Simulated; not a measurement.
## Al₄N₄F: single-point calculation (part 3 of 3)

The same run, continued: Al₄N₄F (slab, 9 atoms in the cell); DFT LDA, scalar-relativistic, plane waves, PAW, PAW set soft_1, spin-polarised; cutoff 420 eV, 9×6×1 k-mesh, Gaussian smearing of 0.05 eV, collinear spins. The structure derives from an entry of the Crystallography Open Database.

Geometry of the input (Å; fractional positions):
```
3.0887  0.0000  0.0000
0.0000  4.9430  0.0000
0.0000  0.0000  20.5039
Al 0.0000  0.9985  0.1951
N  0.0000  0.6165  0.1951
Al 0.5000  0.4985  0.2386
N  0.5000  0.1165  0.2386
Al 0.5000  0.9929  0.3302
N  0.5000  0.6150  0.3291
Al 0.0000  0.4657  0.3580
N  0.0000  0.1126  0.3660
F  0.0000  0.1126  0.4216
```

```
at 3 of the mixer's solves, the last at iteration 15, it left a direction of its history that read negative out of its fit and stepped the other way along it
WARN: The output density's exchange-correlation potential varies sharply where the density is thin. Do not read a vacuum level from v_tot or v_xc, or from such a field of the output density. On a cell that repeats whose density bears no net charge and no dipole along the vacuum's axis use v_es (v_loc + v_h of the components); under efield.dipole_correction with no amplitude use v_es + v_field, which holds any external_charges[].barrier, or the levels of the report's work_function block, which leave it out; under a non-zero efield.amplitude the vacuum is tilted and has no level; on a cell that repeats and bears such a dipole with no correction it is tilted too, and efield.dipole_correction with no amplitude gives each side of its ramp a level where efield: is served; in a cell that repeats whose density bears a net charge (total_charge, or a fill off its count) it is curved and has none; of a slab under crystal.periodic whose density bears no net charge use v_es, which has a level on each side, short of where the two are joined; of another it falls or rises all the way out and has none; of a slab beside external_charges read slab_vacuum_level instead, which it has where they leave it neutral. The grid or the basis barely resolves most such structure, and the values can differ between equally converged runs; as a rule a tighter scf.convergence.dr2_threshold does not remove it. Where the density itself ripples (under the LDA too) a higher basis.ecutwfc lessens it. The files hold the spikes' plane waves up to the density's cutoff. Files: v_tot_of_output_density and the like, and their columns of v_z.tsv (output.write_potential); v_xc_of_output_density and the like, and their columns of v_comp_z.tsv (output.write_potential_components). Measured: with its Gaussian average of σ = 0.25 Å subtracted twice, the exchange-correlation potential is over 0.1 eV at 183 of the grid points where the equally averaged density (valence and model cores) is under 1e-3 e/Å³, and 0.272 eV at the most among them, at an averaged density of 1.9e-5 e/Å³. The input density's (outcome.potential() and, of a run that writes arrays, v_tot and v_xc) is over 0.1 eV, so measured, at 183 points of its own thin density, 0.272 eV at the most. See output.write_potential in the manual, Limitations
this state was not tested for a lower state beside it, because the mixer in use, unlike msr1, does not test its closes by its own steps (another_mixer; see scf.mixing.algorithm and scf.lower_state_search)
SCF converged after 26 iterations
Magnetization: 0.2652 μB (19.6326 up, 19.3674 down)
Absolute magnetization: 0.2674 μB (∫|ρ↑−ρ↓|, with the PAW one-centre terms)
Spin contamination: 0.0030 ħ² per cell (⟨S²⟩ above its minimum at these occupations)
Per-site moments (μB) at R_I (Å): [(0.01153182763794675, 0.7739423905556687), (0.014124027189747888, 0.7739423905556687), (0.0007351349845111135, 0.7739423905556687), (0.013078669090919634, 0.7739423905556687), (0.001181450124734299, 0.7464318900353621), (0.015382377395648296, 0.7471024254483181), (0.004203195761706993, 0.7231312824219442), (0.000789999460106057, 0.4702500001284534), (0.002512534288701946, 0.4702500001284534)]
Free energy (F): -4341.295696 eV
Harris-Foulkes:  -4341.295696 eV  (|F-HF|=1.91e-11)
Internal energy: -4341.292634 eV  (E = F + TS)
E sigma→0 (E₀):  -4341.294165 eV
Entropy (-TS):   -0.003062 eV (-0.340 meV/atom)
Fermi energy:    0.216970 eV
Dipole field:    D = 0.022809 V/Å  (p = 0.039458 e·Å, saw-weighted, corrected)
Work function:   Φ+ = 3.6771 eV   Φ− = 4.1448 eV
Levels:          The Fermi level and band energies are counted from a zero that moves with the ramp; work functions are not
--- Per-component energies (eV) ---
  E_band       = -378.273597
  E_kinetic    = 829.194883
  E_local      = -17296.616786  (includes V_loc(G=0)·N_el)
  E_nonlocal   = 282.933972
  E_hartree    = 8252.344041
  E_xc         = -463.726642
  E_vxc        = -519.511173  (∫ρ·V_xc dr)
  E_paw        = -2453.044638  (= ΣΔE_a)
  E_vpaw       = -178.998134  (= ΣTr[D̂ρ^β])
  E_aug_tail   = 0.004116  (compensation charges beyond the density's cutoff)
  E_efield     = 0.000450  (sawtooth field / dipole correction)
  E_vefield    = 0.031246  (∫n·V_field dr)
  E_ewald      = 6506.961676
  E_core_change = 0.656294  (= ΣΔE_core)
  E_smearing   = -0.003062  (= −TS)
  E_closure    = 0.000000  (closes the sum)
  Σ components = -4341.295696   (vs F -4341.295696, Δ=0.00e0)
--- Forces (eV/Å), atoms counted from 1 ---
  atom   1  Al    -0.00000000    -1.65556897     0.81646887
  atom   2  N      0.00000000     0.55414550     1.46304559
  atom   3  Al     0.00000000     1.05032233    -2.80274722
  atom   4  N      0.00000000     0.18249808     1.11709290
  atom   5  Al    -0.00000000    -1.86685282    -3.66931304
  atom   6  N      0.00000000     0.06280832    -0.37280039
  atom   7  Al     0.00000000     3.81374845     0.20369412
  atom   8  N     -0.00000000    -1.07381511   -18.97747343
  atom   9  F     -0.00000000    -1.06728443    22.22176503
  max |Σ_I F_I| component: 2.68e-4 eV/Å
--- Band table (eV; the first three rows and the last of 40) ---
  k-point 0 ↑: bands = ["-33.2727", "-18.0363", "-16.6890", "-16.2536", "-13.9409", "-12.8131", "-12.2412", "-11.7470", "-8.2060", "-7.2893", "-6.3344", "-5.7100", "-5.1548", "-4.0148", "-3.5547", "-3.4630", "-3.2066", "-2.1719", "-1.8427", "-0.5982", "-0.1062", "1.8990", "2.7620", "3.2409", "3.4604", "4.0411", "4.7105", "4.9916", "5.0444"]
  k-point 1 ↑: bands = ["-33.2724", "-17.9549", "-16.7445", "-16.2790", "-14.0430", "-12.7871", "-12.2869", "-11.7460", "-7.9667", "-7.3055", "-6.1098", "-5.7481", "-5.1218", "-4.0307", "-3.6717", "-3.5704", "-3.3014", "-2.3160", "-1.8913", "-0.3732", "-0.0204", "1.6425", "2.7857", "3.3890", "3.5907", "4.1060", "4.5304", "4.8909", "5.1177"]
  k-point 2 ↑: bands = ["-33.2720", "-17.7286", "-16.9741", "-16.2666", "-14.2395", "-12.7257", "-12.3948", "-11.7439", "-7.4539", "-7.1841", "-6.1925", "-5.2679", "-5.0468", "-4.3630", "-4.0880", "-3.5813", "-3.4597", "-2.4452", "-1.9908", "-0.0833", "0.1482", "1.1499", "2.9452", "3.6634", "3.9124", "4.1683", "4.6832", "5.1384", "5.3161"]
  k-point 19 ↓: bands = ["-33.1867", "-16.9378", "-16.3324", "-15.5234", "-13.5291", "-13.1666", "-12.5822", "-11.9319", "-8.2741", "-7.6784", "-7.4808", "-7.2015", "-5.0023", "-4.8741", "-4.3567", "-3.7931", "-3.4424", "-3.1852", "-1.9321", "1.0427", "1.5993", "2.3493", "2.9957", "3.2539", "3.8661", "4.3540", "5.2280", "5.6703", "6.0367"]
--- Löwdin populations: 9 sites ---
  site symbol       q [e]    m [muB]
     0     Al      1.9727     0.1101
     1      N      5.9391     0.0178
     2     Al      2.0451     0.0060
     3      N      6.0063     0.0156
     4     Al      1.9576     0.0179
     5      N      6.0357     0.0196
     6     Al      2.0388     0.0643
     7      N      5.5161     0.0033
     8      F      7.0888     0.0039
  spilling = 0.010254 (of n_electrons = 39.000000)
```

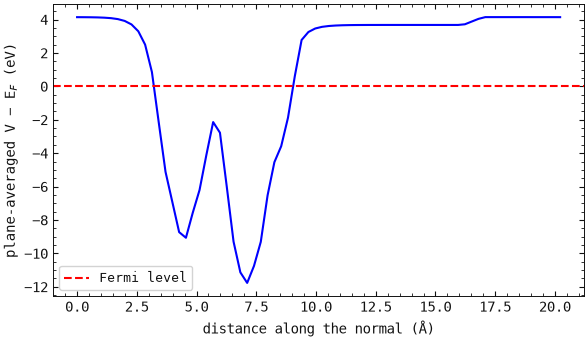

**Figure 1.** Plane average of the electrostatic potential energy of an electron across the cell, from the Fermi level. The vacuum level lies 3.68 eV above the Fermi level on the upper side and 4.14 eV on the lower.

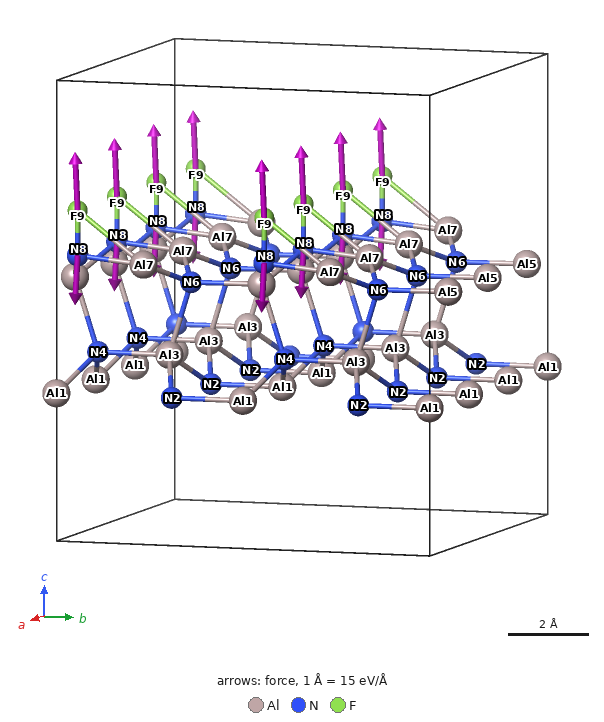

**Figure 2.** Forces on the atoms as pink arrows (ball-and-stick view of the 3 × 2 repeat of the cell, with the vacuum cut short, seen slightly off an axis; atoms are numbered from 1 in the order of the input); the smallest are left out. The largest act on F9 (22.25 eV/Å); N8 (19.01 eV/Å). The geometry is not a stationary point of this energy.

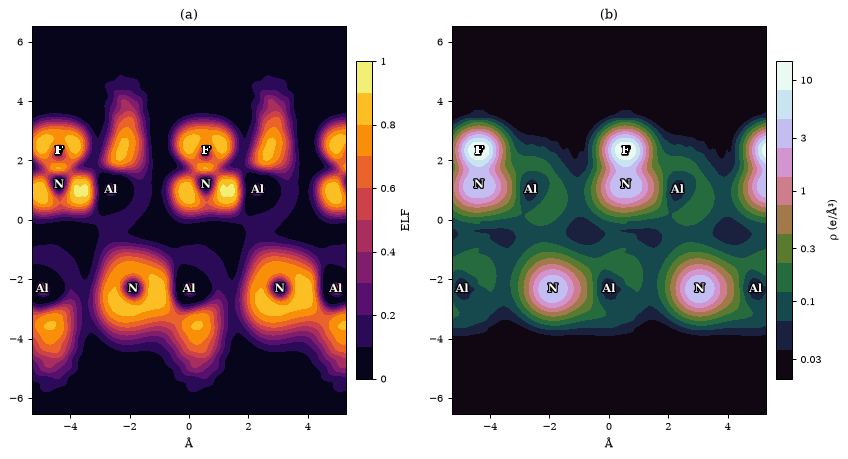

**Figure 3.** (a) ELF; (b) valence pseudo-density on the (100) plane of the calculation cell, a cut from vacuum to vacuum. The section cuts through Al, N and F sites. Al–N (1.75 Å): ρ is about 0.92 e/Å³ halfway; the ELF peaks at about 0.95 between the atoms, which marks a polar covalent bond. Al–F (2.18 Å): ρ at the midpoint is about 0.46 e/Å³; the ELF is about 0.30 at the midpoint; no shared pair; the contact is polar. Al–N (1.89 Å): the density is about 0.7 e/Å³ at the midpoint; the ELF is about 0.85 at the midpoint. The density dies away to nearly zero in the vacuum. In a PAW calculation such maps are meaningful between the atoms, not at the nuclei.

## Key numbers

- outcome: converged
- electrons treated: 39
- free energy: −4341.2957 eV
- work function, top face: 3.68 eV
- work function, bottom face: 4.14 eV
- Fermi energy: 0.217 eV
- gap on the k-point mesh: none (metallic)
- net moment of the cell: 0.27 μB
- integrated absolute moment: 0.27 μB
- work function (upper face): 3.68 eV
- largest force (length of the vector): 22.247 eV/Å
- wall time: 95 s
- peak memory: 0.57 GiB

## Notes

Warnings of the run: the PAW datasets were made with another functional; no lower state was ruled out; the exchange-correlation potential is rough where the density is thin.

Hardware used: one thread of Arm Neoverse V2. The host was shared with other jobs. The program was a development build.
